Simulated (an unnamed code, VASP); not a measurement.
# CdSe in two plane-wave programs, part 2 of 2

Wanted: the spread between two codes on one cell, functional and k mesh.

VASP 6.6.1 and the unnamed code.

So far. Step 2 (VASP: single point, LDA): The run ends at a pressure of -3.25 GPa. Step 3 (unnamed code: single point, LDA): The run ends at a pressure of -3.25 GPa.

## (5) VASP: band structure, LDA (continued)

Level of this step: LDA; plane waves and PAW (Cd, Se) (VASP).

Numbers of over 12 decimals in the logs are rounded to 6 here.

Parts of OUTCAR (step 5):

```text
  Total       -1.0873914     -1.1039844     -1.0492061     -0.0385387     -0.3460119     -0.4179614
  in kB      -30.0979037    -30.5571829    -29.0409726     -1.0667121     -9.5772624    -11.5687517
  external PRESSURE =     -29.8986864 kB  Pullay stress =       0.0000000 kB

 POSITION                                       TOTAL-FORCE (eV/Angst)
 -----------------------------------------------------------------------------------
      6.09783      3.09906      3.05949        -0.305097     -0.368056     -0.029712
      4.48257      4.54050      4.56200         0.305097      0.368056      0.029712
 -----------------------------------------------------------------------------------
    total drift:                                0.000022     -0.000638      0.000006

  FREE ENERGIE OF THE ION-ELECTRON SYSTEM (eV)
  ---------------------------------------------------
  free  energy   TOTEN  =        -6.6965081239 eV

  energy  without entropy=       -6.6962940559  energy(sigma->0) =       -6.69640109

[... 1 part as in an earlier step ...]

[... 2 further parts left out ...]
[key lines of the parts left out:]
E-fermi :   0.7909
```

The run ends at a pressure of -2.99 GPa, with forces up to 0.48 eV/Å.

## (6) the unnamed code: band structure, LDA

The same cell, functional (in two slightly different forms), mesh and smearing now go to the unnamed code, which takes its cutoff from its data sets.

The cell comes out of the VASP series on this material, whose earlier steps may have relaxed, scaled or displaced it; both programs get it as it stands.

The input, input.yaml:

```yaml
crystal:
  lattice:
    - [0.0, 3.0702711986, 3.0702711986]
    - [3.0702711986, 0.0, 3.0702711986]
    - [3.0702711986, 3.0702711986, 0.0]
  atoms:
    - { symbol: Cd, position: [0.00989, -0.0134, -0.000512] }
    - { symbol: Se, position: [0.752365, 0.733496, 0.726496] }
hamiltonian:
  xc: lda
  pseudopotentials: { kind: paw }
kpoints:
  mp_grid: { grid: [7, 7, 7] }
  band_path:
    path:
      - [0.0, 0.0, 0.0]
      - [0.16667, 0.0, 0.16667]
      - [0.33333, 0.0, 0.33333]
      - [0.5, 0.0, 0.5]
      - [0.5, 0.08333, 0.58333]
      - [0.5, 0.18333, 0.68333]
      - [0.5, 0.25, 0.75]
      - [0.45, 0.3, 0.75]
      - [0.40833, 0.34167, 0.75]
      - [0.35, 0.35, 0.7]
      - [0.225, 0.225, 0.45]
      - [0.075, 0.075, 0.15]
      - [0.03333, 0.03333, 0.03333]
      - [0.23333, 0.23333, 0.23333]
      - [0.4, 0.4, 0.4]
      - [0.51667, 0.46667, 0.51667]
      - [0.55833, 0.38333, 0.55833]
      - [0.60833, 0.28333, 0.60833]
      - [0.60833, 0.25, 0.64167]
      - [0.55833, 0.25, 0.69167]
      - [0.51667, 0.25, 0.73333]
      - [0.5, 0.3, 0.7]
      - [0.5, 0.38333, 0.61667]
      - [0.5, 0.48333, 0.51667]
      - [0.475, 0.475, 0.55]
      - [0.425, 0.425, 0.65]
      - [0.38333, 0.38333, 0.73333]
      - [0.59167, 0.18333, 0.59167]
      - [0.55, 0.1, 0.55]
      - [0.5, 0.0, 0.5]
    npoints: 1
scf:
  occupations: { method: fermi_dirac, width: 0.05 }
  n_extra_bands: 7
output:
  forces: true
  stress: true
  eigenvalues: true
  write_density: true
  write_potential: true
  elf: true
  volumetric_format: npy
```

Launch:

```sh
dft run input.yaml --threads 2 --pin off --max-ram 4608MiB --backend cpu --events-out ev --progress --plain --runs-dir out
```

Log:

```text
[...]
Crystal: 2 atoms, lattice volume = 57.884 Å³
Basis set: ecut = 420 eV, 1139 PW (Γ)
Bands: 25, of which v1, the nominal top of the filled ones, is band 18 counted from 1 (17 counted from 0)
Symmetry: 1 space group operations
[...]
k-points: 172 of 343 (time reversal used)
[...]
k-point 0: bands = [... 14 lower, -0.7506, 6.6682, 6.7394, 6.7974, 7.0496, 12.5263, 12.5648, 12.6418, ... 3 higher]
  k-point 1: bands = [... 14 lower, -0.7542, 5.1844, 6.5516, 6.6583, 8.2708, 12.3363, 12.7691, 12.8835, ... 3 higher]
  k-point 2: bands = [... 14 lower, -0.7472, 3.5839, 6.1760, 6.3657, 8.9551, 12.7101, 13.0141, 13.3463, ... 3 higher]
  k-point 171: bands = [... 14 lower, -0.4508, 2.5327, 5.4170, 5.7559, 9.7253, 12.2078, 13.7913, 13.9134, ... 3 higher]
[key lines of the parts left out:]
SCF converged after 6 iterations
Free energy (F): -13502.165580 eV
Fermi energy:    6.942866 eV
P = ⅓ Tr σ = -2.9924 GPa (-29.924 kbar)
```

Wall time 22 s (2 threads of Arm Neoverse N1, shared host); peak memory 0.49 GiB.

## (7) Differences

The two programs side by side:

```tsv
quantity	unnamed code	VASP	difference
pressure (GPa)	-2.99	-2.99	0.00
gap over the path points (eV)	0.252	0.276	-0.024
```

Forces (eV/Å; atoms numbered as in POSCAR):

```tsv
atom	unnamed code x, y, z	VASP x, y, z
Cd1	-0.293, -0.353, -0.029	-0.305, -0.368, -0.030
Se2	0.293, 0.353, 0.029	0.305, 0.368, 0.030
```

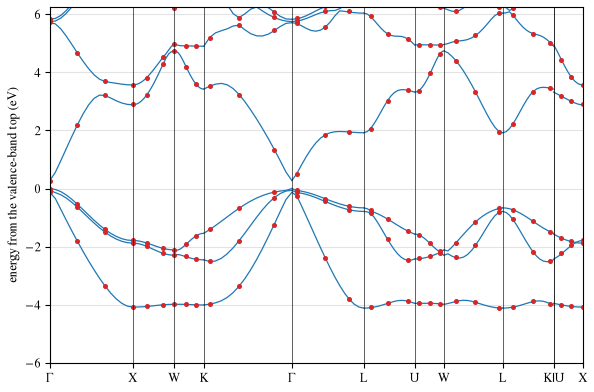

Bands from VASP (lines) and levels from the unnamed code (dots). Dots without a line are higher empty bands that the VASP plot leaves out.

Levels at points of the path, from each program's valence-band top (eV; 4 filled, then empty):

```tsv
k (reciprocal lattice)	unnamed code	VASP
0.000 0.000 0.000	-7.55 -0.13 -0.06 0.00 0.25 5.73 5.77	-7.57 -0.13 -0.06 0.00 0.28 5.71 5.75
0.167 0.000 0.167	-7.54 -1.82 -0.64 -0.54 2.18 4.68 6.53	-7.56 -1.82 -0.65 -0.54 2.20 4.67 6.52
0.333 0.000 0.333	-7.45 -3.36 -1.50 -1.40 3.20 3.69 7.64	-7.47 -3.36 -1.51 -1.41 3.20 3.69 7.64
0.500 0.000 0.500	-7.22 -4.08 -1.87 -1.78 2.90 3.57 8.65	-7.24 -4.08 -1.88 -1.79 2.88 3.57 8.68
0.500 0.083 0.583	-7.19 -4.06 -1.98 -1.87 3.23 3.82 8.37	-7.21 -4.06 -1.99 -1.88 3.22 3.82 8.39
0.500 0.183 0.683	-7.13 -4.00 -2.22 -2.05 4.30 4.52 6.98	-7.14 -4.00 -2.23 -2.06 4.30 4.53 6.98
0.500 0.250 0.750	-7.11 -3.99 -2.28 -2.10 4.72 4.97 6.20	-7.12 -3.99 -2.29 -2.11 4.74 4.96 6.21
0.450 0.300 0.750	-7.12 -3.99 -2.34 -1.91 4.19 4.91 6.71	-7.14 -3.99 -2.35 -1.92 4.19 4.91 6.71
0.408 0.342 0.750	-7.14 -4.00 -2.42 -1.62 3.60 4.89 7.48	-7.16 -4.00 -2.43 -1.64 3.60 4.90 7.48
0.350 0.350 0.700	-7.15 -3.98 -2.50 -1.41 3.52 5.19 7.50	-7.16 -3.98 -2.52 -1.42 3.52 5.20 7.50
```

The forces differ by 11 meV/Å r.m.s., which is 4.1 % of the r.m.s. force of 0.28 eV/Å (both taken over all components). Among the levels compared (up to four filled and three empty ones at each point), filled levels agree within 22 meV and empty ones within 28 meV. The unnamed code's pressure holds a Pulay correction of 0.02 GPa; VASP's holds none.

## (8) Results

| Property | Result |
| --- | --- |
| difference in gap on the k mesh (single point, LDA) | -0.030 eV |
| difference in gap over the path points (band structure, LDA) | -0.024 eV |
| r.m.s. force difference (band structure, LDA) | 4.1 % of the r.m.s. force |

In words: The r.m.s. force difference is 4.1 % of the r.m.s. force (band structure, LDA), beyond the 3 % picked in this series as the mark of a large difference. How closely two codes agree says nothing of how well the functional describes the real material.

[Lines on the potential files, build, host, timing and source positions are cut from VASP's logs without a mark.]

[Logs are printed without paths, hosts, clocks, repeated set-up lines and the standing remarks that a program may print on its own settings, such as how far it seeks lower states.]

[Hosts, paths, dates, database ids (printed as entryN), source tags and the programs' standing remarks are cut or masked in the printed files.]
